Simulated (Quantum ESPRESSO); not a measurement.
# KF (Carobbiite): zone-centre phonons, part 2 of 4

Aim: the zone-centre modes of KF (Carobbiite).

Quantum ESPRESSO 7.5; DFT LDA, scalar-relativistic, plane waves, JTH PAW pseudopotentials.

So far. Step 2 (A first look): A gap of 5.8 eV opens on this mesh, so the crystal is taken as an insulator; the start stands at -3.6 GPa.

## (5) Zone-centre response

At q = 0 one unit cell holds all displacements; symmetry groups them into irreducible representations that are solved one by one. The response to a field gives ε∞ and the Born charges, which polar modes need.

Contents of ph.in:

```
phonons
&inputph
   prefix = 'x'
   outdir = './tmp'
   fildyn = 'g.dyn'
   tr2_ph = 1.0d-18
   epsil = .true.
/
0.000000000000 0.000000000000 0.000000000000
```

The run is started by

```bash
OMP_NUM_THREADS=1 mpirun -n 4 ph.x -nk 4 -in ph.in > ph.out
```

The program printed:

```text
[banners, grids, parts of the stress and lines that vanish by symmetry left out]
[banner, memory and clock lines left out]
Program PHONON v.7.5

     ./tmp/x.save/

     file K.upf: wavefunction(s)  3S 4S 3P 4P 0D renormalized
     file F.upf: wavefunction(s)  0S 2P 0P renormalized

     IMPORTANT: XC functional enforced from input :
     Exchange-correlation= PW
                           (   1   4   0   0   0   0   0)
     Any further DFT definition will be discarded
     Please, verify this is what you really want

     G-vector sticks info

     Reading collected, re-writing distributed wavefunctions in ./tmp/

     Number and degeneracy of irreps per q-point
       N         xq(1)         xq(2)         xq(3)   N irreps
       1   0.000000000   0.000000000   0.000000000       2
        3   3

     Calculation of q =    0.0000000   0.0000000   0.0000000

     phonons

     bravais-lattice index     =            2
     lattice parameter (alat)  =       9.7792  a.u.
     unit-cell volume          =     233.8038 (a.u.)^3
     number of atoms/cell      =            2
     number of atomic types    =            2
     kinetic-energy cut-off    =      60.0000  Ry
     charge density cut-off    =     480.0000  Ry
     convergence threshold     =      1.0E-18
     beta                      =       0.7000
     number of iterations used =            4
     Exchange-correlation= PW
                           (   1   4   0   0   0   0   0)

     celldm(1)=    9.77921  celldm(2)=    0.00000  celldm(3)=    0.00000
     celldm(4)=    0.00000  celldm(5)=    0.00000  celldm(6)=    0.00000

     crystal axes: (cart. coord. in units of alat)
               a(1) = ( -0.5000  0.0000  0.5000 )
               a(2) = (  0.0000  0.5000  0.5000 )
               a(3) = ( -0.5000  0.5000  0.0000 )

     reciprocal axes: (cart. coord. in units 2 pi/alat)
               b(1) = ( -1.0000 -1.0000  1.0000 )
               b(2) = (  1.0000  1.0000  1.0000 )
               b(3) = ( -1.0000  1.0000 -1.0000 )

     Atoms inside the unit cell:

     Cartesian axes

     site n.  atom      mass           positions (alat units)
        1  K      39.0983   tau(    1) = (    0.00000    0.00000    0.00000  )
        2  F      18.9984   tau(    2) = (   -0.50000    0.50000    0.50000  )

     Computing dynamical matrix for
                    q = (   0.0000000   0.0000000   0.0000000 )

     49 Sym.Ops. (with q -> -q+G )

     G cutoff = 1162.7576  (  41391 G-vectors)     FFT grid: ( 50, 50, 50)
     G cutoff =  581.3788  (  14649 G-vectors)  smooth grid: ( 36, 36, 36)
     number of k points=    29
                       cart. coord. in units 2pi/alat
        k(    1) = (   0.0000000   0.0000000   0.0000000), wk =   0.0039062
        k(    2) = (  -0.1250000   0.1250000  -0.1250000), wk =   0.0312500
        k(    3) = (  -0.2500000   0.2500000  -0.2500000), wk =   0.0312500
        [... further k-points left out ...]

     PseudoPot. # 1 for K  read from file:
     ./pseudo/K.upf
     Pseudo is Projector augmented-wave + core cor, Zval =  9.0
     Shape of augmentation charge: SINC**2
     Using radial grid of 1013 points,  5 beta functions with:
                l(1) =   0
                l(2) =   0
                l(3) =   1
                l(4) =   1
                l(5) =   2
     Q(r) pseudized with 0 coefficients

     PseudoPot. # 2 for F  read from file:
     ./pseudo/F.upf
     Pseudo is Projector augmented-wave + core cor, Zval =  7.0
     Shape of augmentation charge: SINC**2
     Using radial grid of  953 points,  4 beta functions with:
                l(1) =   0
                l(2) =   0
                l(3) =   1
                l(4) =   1
     Q(r) pseudized with 0 coefficients

     Mode symmetry, O_h (m-3m)  point group:

     Electric field:
     Dielectric constant
     Born effective charges as d Force / d E

     Atomic displacements:
     There are    2 irreducible representations

     Representation     1      3 modes -  To be done

     Representation     2      3 modes -  To be done

     Alpha used in Ewald sum =   2.8000

     Electric Fields Calculation

      iter #   1   av.it.:   6.1
      thresh= 1.000E-02 alpha_mix =  0.700 |ddv_scf|^2 =  9.129E-09

      iter #   2   av.it.:  12.8
      thresh= 9.554E-06 alpha_mix =  0.700 |ddv_scf|^2 =  1.204E-09

      iter #   3   av.it.:  12.3
      thresh= 3.470E-06 alpha_mix =  0.700 |ddv_scf|^2 =  7.798E-12

      iter #   4   av.it.:  12.4
      thresh= 2.793E-07 alpha_mix =  0.700 |ddv_scf|^2 =  3.408E-13

      iter #   5   av.it.:  11.9
      thresh= 5.838E-08 alpha_mix =  0.700 |ddv_scf|^2 =  2.065E-15

      iter #   6   av.it.:  12.9
      thresh= 4.544E-09 alpha_mix =  0.700 |ddv_scf|^2 =  3.169E-18

      iter #   7   av.it.:  12.7
      thresh= 1.780E-10 alpha_mix =  0.700 |ddv_scf|^2 =  1.384E-19

     End of electric fields calculation

          Dielectric constant in cartesian axis

          (       2.088461219      -0.000000000       0.000000000 )
          (      -0.000000000       2.088461219       0.000000000 )
          (       0.000000000       0.000000000       2.088461219 )

          Effective charges (d Force / dE) in cartesian axis without acoustic sum rule applied (asr)

           atom    1  K     Mean Z*:        1.14762
      Ex  (        1.14762        0.00000        0.00000 )
      Ey  (        0.00000        1.14762       -0.00000 )
      Ez  (        0.00000       -0.00000        1.14762 )
           atom    2  F     Mean Z*:       -1.14298
      Ex  (       -1.14298        0.00000        0.00000 )
      Ey  (        0.00000       -1.14298        0.00000 )
      Ez  (       -0.00000        0.00000       -1.14298 )

          Effective charges Sum: Mean:        0.00464
              0.00464        0.00000        0.00000
              0.00000        0.00464        0.00000
              0.00000        0.00000        0.00464

          Effective charges (d Force / dE) in cartesian axis with asr applied:
           atom    1  K     Mean Z*:        1.14530
      E*x (        1.14530        0.00000        0.00000 )
      E*y (        0.00000        1.14530       -0.00000 )
      E*z (        0.00000       -0.00000        1.14530 )
           atom    2  F     Mean Z*:       -1.14530
      E*x (       -1.14530       -0.00000       -0.00000 )
      E*y (       -0.00000       -1.14530        0.00000 )
      E*z (       -0.00000        0.00000       -1.14530 )

     Representation #   1 modes #   1   2   3

     Self-consistent Calculation

      iter #   1   av.it.:   6.7
      thresh= 1.000E-02 alpha_mix =  0.700 |ddv_scf|^2 =  4.891E-07

      iter #   2   av.it.:  12.8
      thresh= 6.994E-05 alpha_mix =  0.700 |ddv_scf|^2 =  2.707E-09

      iter #   3   av.it.:  13.4
      thresh= 5.203E-06 alpha_mix =  0.700 |ddv_scf|^2 =  2.720E-10

      iter #   4   av.it.:  12.9
      thresh= 1.649E-06 alpha_mix =  0.700 |ddv_scf|^2 =  6.899E-13

      iter #   5   av.it.:  13.0
      thresh= 8.306E-08 alpha_mix =  0.700 |ddv_scf|^2 =  2.989E-15

      iter #   6   av.it.:  12.8
      thresh= 5.467E-09 alpha_mix =  0.700 |ddv_scf|^2 =  1.496E-17

      iter #   7   av.it.:  13.2
      thresh= 3.868E-10 alpha_mix =  0.700 |ddv_scf|^2 =  3.354E-19

     End of self-consistent calculation

     Convergence has been achieved

     Representation #   2 modes #   4   5   6

     Self-consistent Calculation

      iter #   1   av.it.:   6.7
      thresh= 1.000E-02 alpha_mix =  0.700 |ddv_scf|^2 =  4.905E-07

      iter #   2   av.it.:  13.1
      thresh= 7.004E-05 alpha_mix =  0.700 |ddv_scf|^2 =  5.071E-08

      iter #   3   av.it.:  12.8
      thresh= 2.252E-05 alpha_mix =  0.700 |ddv_scf|^2 =  1.133E-10

      iter #   4   av.it.:  12.9
      thresh= 1.065E-06 alpha_mix =  0.700 |ddv_scf|^2 =  7.998E-13

      iter #   5   av.it.:  11.4
      thresh= 8.943E-08 alpha_mix =  0.700 |ddv_scf|^2 =  1.171E-13

      iter #   6   av.it.:  12.8
      thresh= 3.422E-08 alpha_mix =  0.700 |ddv_scf|^2 =  2.794E-17

      iter #   7   av.it.:  13.0
      thresh= 5.285E-10 alpha_mix =  0.700 |ddv_scf|^2 =  3.114E-18

      iter #   8   av.it.:  13.4
      thresh= 1.765E-10 alpha_mix =  0.700 |ddv_scf|^2 =  9.291E-21

     End of self-consistent calculation

     Convergence has been achieved

     Number of q in the star =    1
     List of q in the star:
          1   0.000000000   0.000000000   0.000000000

          Dielectric constant in cartesian axis

          (       2.088461219      -0.000000000       0.000000000 )
          (      -0.000000000       2.088461219       0.000000000 )
          (       0.000000000       0.000000000       2.088461219 )

          Effective charges (d Force / dE) in cartesian axis without acoustic sum rule applied (asr)

           atom    1  K     Mean Z*:        1.14762
      Ex  (        1.14762        0.00000        0.00000 )
      Ey  (        0.00000        1.14762       -0.00000 )
      Ez  (        0.00000       -0.00000        1.14762 )
           atom    2  F     Mean Z*:       -1.14298
      Ex  (       -1.14298        0.00000        0.00000 )
      Ey  (        0.00000       -1.14298        0.00000 )
      Ez  (       -0.00000        0.00000       -1.14298 )

          Effective charges Sum: Mean:        0.00464
              0.00464        0.00000        0.00000
              0.00000        0.00464        0.00000
              0.00000        0.00000        0.00464

          Effective charges (d Force / dE) in cartesian axis with asr applied:
           atom    1  K     Mean Z*:        1.14530
      E*x (        1.14530        0.00000        0.00000 )
      E*y (        0.00000        1.14530       -0.00000 )
      E*z (        0.00000       -0.00000        1.14530 )
           atom    2  F     Mean Z*:       -1.14530
      E*x (       -1.14530       -0.00000       -0.00000 )
      E*y (       -0.00000       -1.14530        0.00000 )
      E*z (       -0.00000        0.00000       -1.14530 )

     Diagonalizing the dynamical matrix

     q = (    0.000000000   0.000000000   0.000000000 )

 **************************************************************************
     freq (    1) =       0.057886 [THz] =       1.930867 [cm-1]
     freq (    2) =       0.057886 [THz] =       1.930867 [cm-1]
     freq (    3) =       0.057886 [THz] =       1.930867 [cm-1]
     freq (    4) =       6.347536 [THz] =     211.730998 [cm-1]
     freq (    5) =       6.347536 [THz] =     211.730998 [cm-1]
     freq (    6) =       6.347536 [THz] =     211.730998 [cm-1]
 **************************************************************************

     Mode symmetry, O_h (m-3m)  point group:

     freq (   1-   3) =          1.9  [cm-1]   --> T_1u G_15  G_4- I
     freq (   4-   6) =        211.7  [cm-1]   --> T_1u G_15  G_4- I
```

Elapsed: 64 s, on 4 MPI ranks of Arm Neoverse V2, shared host.

Numbers from this step:

| Item | Value |
| --- | --- |
| miss of the charge sum rule | 0.004640 e |
| largest acoustic frequency at the zone centre before the sum rule | 1.93 cm⁻¹ |
| highest optical zone-centre mode (no LO-TO term) | 211.7 cm⁻¹ |
| lowest optical zone-centre mode | 211.7 cm⁻¹ |
| mean high-frequency dielectric constant | 2.088 |
| largest Born charge in size (third of the trace) | 1.148 e |

Born charge (rows field, columns displacement), before the sum rule (e), principal values of the symmetric part by kind of site:

```csv
atom,atoms with these values,low,middle,high,mean
K1,1,1.15,1.15,1.15,1.15
F2,1,-1.14,-1.14,-1.14,-1.14
```

In full for F2:

```
-1.14  0.00  0.00
 0.00 -1.14  0.00
 0.00  0.00 -1.14
```

High-frequency dielectric tensor:

```
2.09 0.00 0.00
0.00 2.09 0.00
0.00 0.00 2.09
```

The acoustic modes at Γ come out as far as 1.9 cm⁻¹ from zero, where they should vanish, a small numerical error; the Born charges miss their sum rule by 0.0046 e, which is good.

## (6) Modes with the sum rule

A rigid shift of the crystal must cost nothing, but grids and finite bases break this; the acoustic sum rule is imposed before the matrix is diagonalised again. With Born charges the intensities follow, and the static dielectric tensor.

Contents of dynmat.in:

```
&input
   fildyn = 'g.dyn'
   asr = 'simple'
   fileig = 'dynmat.eig'
   lperm = .true.
/
```

The run is started by

```bash
dynmat.x -in dynmat.in > dynmat.out
```

The program printed:

```text
[banner, memory and clock lines left out]
Program DYNMAT v.7.5

     Reading Dynamical Matrix from file g.dyn
     ...Force constants read
     ...epsilon and Z* read
     A direction for q was not specified:TO-LO splitting will be absent

     Polarizability (A^3 units)
     multiply by 0.733772 for Clausius-Mossotti correction
         3.000945   -0.000000    0.000000
        -0.000000    3.000945    0.000000
         0.000000    0.000000    3.000945

     IR activities are in (D/A)^2/amu units

# mode   [cm-1]    [THz]      IR
    1     -0.00   -0.0000    0.0000
    2      0.00    0.0000    0.0000
    3      0.00    0.0000    0.0000
    4    211.72    6.3472    2.3669
    5    211.72    6.3472    2.3669
    6    211.72    6.3472    2.3669

Electronic dielectric permittivity tensor (relative, adimensional)
         2.088461   -0.000000    0.000000
        -0.000000    2.088461    0.000000
         0.000000    0.000000    2.088461

 ... with zone-center polar mode contributions
         5.338982   -0.000000    0.000000
        -0.000000    5.338982    0.000000
         0.000000    0.000000    5.338982
```

Run time: 0.48 s. Hardware: 1 thread.

Numbers from this step:

```yaml
mean_static_dielectric_constant: 5.339
```

Unit eigenvectors of the mass-weighted matrix after the sum rule; no LO-TO term. Modes at Γ, with each element's share of the kinetic energy:

```csv
mode,frequency (cm⁻¹),symmetry,K %,F %
1,0.0,acoustic,67,33
2,0.0,acoustic,67,33
3,0.0,acoustic,67,33
4,211.7,T1u,33,67
5,211.7,T1u,33,67
6,211.7,T1u,33,67
```

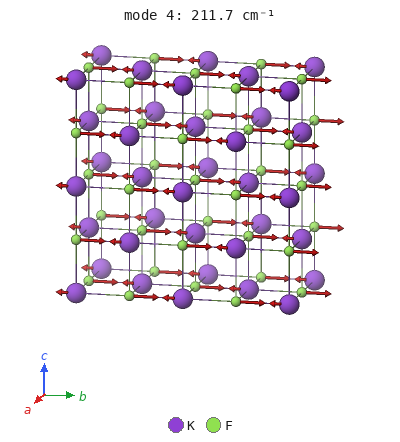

Displacement patterns of mode 4 at Γ; arrows are exaggerated. 1×2×2 conventional cells are drawn. Some periodic images of atoms are drawn too.

Degenerate modes summed, no LO-TO term. Lines of the infrared spectrum (strongest = 100):

```csv
position (cm⁻¹),lines merged,label,"IR intensity, relative"
212,3,T1u,100
```

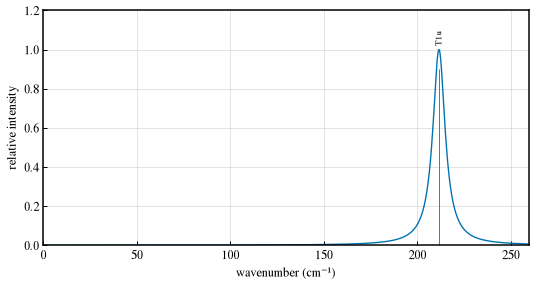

The infrared spectrum, broadened with Lorentzians of width 8 cm⁻¹; bars mark the lines.

Static dielectric tensor (ions relaxed, fixed cell):

```
5.34 0.00 0.00
0.00 5.34 0.00
0.00 0.00 5.34
```

The rule moves no optical mode by more than 0.1 cm⁻¹.

## (7) The LO-TO splitting (1 0 0)

A longitudinal polar mode sets up a macroscopic field that stiffens it; the term hangs on the direction from which q goes to zero.

Contents of dynmat.in:

```
&input
   fildyn = 'g.dyn'
   asr = 'simple'
   fileig = 'dynmat.eig'
   q(1) = 1.0
   q(2) = 0.0
   q(3) = 0.0
/
```

The run is started by

```bash
dynmat.x -in dynmat.in > dynmat.out
```

The program printed:

```text
[banner, memory and clock lines left out]
Program DYNMAT v.7.5

     Reading Dynamical Matrix from file g.dyn
     ...Force constants read
     ...epsilon and Z* read

     Polarizability (A^3 units)
     multiply by 0.733772 for Clausius-Mossotti correction
         3.000945   -0.000000    0.000000
        -0.000000    3.000945    0.000000
         0.000000    0.000000    3.000945

     IR activities are in (D/A)^2/amu units

# mode   [cm-1]    [THz]      IR
    1     -0.00   -0.0000    0.0000
    2      0.00    0.0000    0.0000
    3      0.00    0.0000    0.0000
    4    211.72    6.3472    2.3669
    5    211.72    6.3472    2.3669
    6    338.52   10.1485    2.3669
```

The job ended after 0.47 s (1 thread).

Numbers from this step:

* highest mode moved by the LO-TO term: 338.5 cm⁻¹

Zone-centre frequencies as printed; negative means imaginary. Modes:

| mode | frequency (cm⁻¹) |
| --- | --- |
| 1 | 0 |
| 2 | 0 |
| 3 | 0 |
| 4 | 211.7 |
| 5 | 211.7 |
| 6 | 338.5 |

The field moves one mode, from 212 to 338 cm⁻¹; the others stay.

## (8) Self-consistent run for the response, volume × 0.94

Bonds stiffen under compression, so frequencies follow the volume; the atoms are not relaxed anew.

Contents of scf.in:

```
&control
   calculation = 'scf'
   prefix = 'x'
   outdir = './tmp'
   pseudo_dir = './pseudo'
   tprnfor = .true.
   tstress = .true.
/
&system
   ibrav = 2
   celldm(1) = 9.57957964
   nat = 2
   ntyp = 2
   ecutwfc = 60.0
   ecutrho = 480.0
   occupations = 'fixed'
   nbnd = 10
/
&electrons
   conv_thr = 1.0d-12
   mixing_beta = 0.7
   electron_maxstep = 100
/
ATOMIC_SPECIES
 K      39.0983  K.upf
 F      18.9984  F.upf
ATOMIC_POSITIONS crystal
 K      0.000000000   0.000000000   0.000000000
 F      0.500000000   0.500000000   0.500000000
K_POINTS automatic
 8 8 8 0 0 0
```

The run is started by

```bash
OMP_NUM_THREADS=1 mpirun -n 4 pw.x -nk 4 -in scf.in > scf.out
```

The program printed:

```text
[banners, grids, parts of the stress and lines that vanish by symmetry left out]
[banner, memory and clock lines left out]
Program PWSCF v.7.5

[...]
kinetic-energy cutoff     =      60.0000  Ry
     charge density cutoff     =     480.0000  Ry
     scf convergence threshold =      1.0E-12
[...]
Exchange-correlation= SLA PW NOGX NOGC
                           (   1   4   0   0   0   0   0)
[...]
48 Sym. Ops., with inversion, found
[...]
number of k points=    29
[...]
End of self-consistent calculation
[...]
highest occupied, lowest unoccupied level (ev):     2.2831    8.9586
!    total energy              =    -168.38240336 Ry
[...]
convergence has been achieved in  23 iterations
[...]
atom    1 type  1   force =    -0.00000000    0.00000000   -0.00000000
     atom    2 type  2   force =     0.00000000    0.00000000   -0.00000000
     Total force =     0.000000     Total SCF correction =     0.000000
[...]
total   stress  (Ry/bohr**3)                   (kbar)     P=       27.17
[...]
XML data file, charge density, pseudopotentials, collected wavefunctions
```

Wall time 7 s (4 MPI ranks); 27 s of CPU time.

Read from the output:

```
volume per atom   : 16.28 Å³
pressure          : 2.717 GPa
gap on the k-mesh : 6.676 eV
```

(Part 2 of 4 ends here.)

[Host names and launcher messages were left out of these logs when they were recorded.]

[Logs are printed without paths, hosts, clocks, repeated set-up lines and the standing remarks that a program may print on its own settings, such as how far it seeks lower states.]

[Hosts, paths, dates, database ids (printed as entryN), source tags and the programs' standing remarks are cut or masked in the printed files.]
